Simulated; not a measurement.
# How the field shapes the ³⁹K line of KAlH₄

KAlH₄ in the tetragonal space group I4₁/a. The field gradients at the nuclei come from a PBEsol calculation by the program. ³⁹K has spin 3/2. Drawn is its central transition under fast spinning, to second order in the quadrupolar coupling, with 0.25 ppm of broadening; dotted lines mark the isotropic shift.

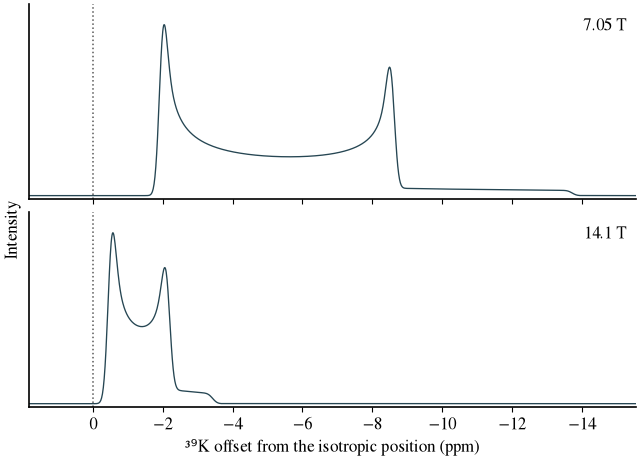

| site | neighbours | atoms in the computed cell | C_Q (MHz) | η |
| --- | --- | --- | --- | --- |
| K | eight H at 2.73 to 2.79 Å | 2 | 0.21 | 0.00 |

One site gives one such line: its steps and horns come from crystallites in all orientations, not from several sites. The second-order effect pulls the line to the right of its isotropic position, the centre of gravity of K by 5.5 ppm at 7.05 T and by 1.4 ppm at 14.1 T. In ppm it falls with the square of the field, so the line also narrows by the same factor, 4.0. NMR of KAlH₄ has been measured on another structure (Pnma).

The run (SCF and fields at the nuclei, PBEsol, KAlH4, 12 atoms, k-mesh 5×5×5, cutoff 420 eV) took 2.5 s on 4 threads of Arm Neoverse V1, shared host.
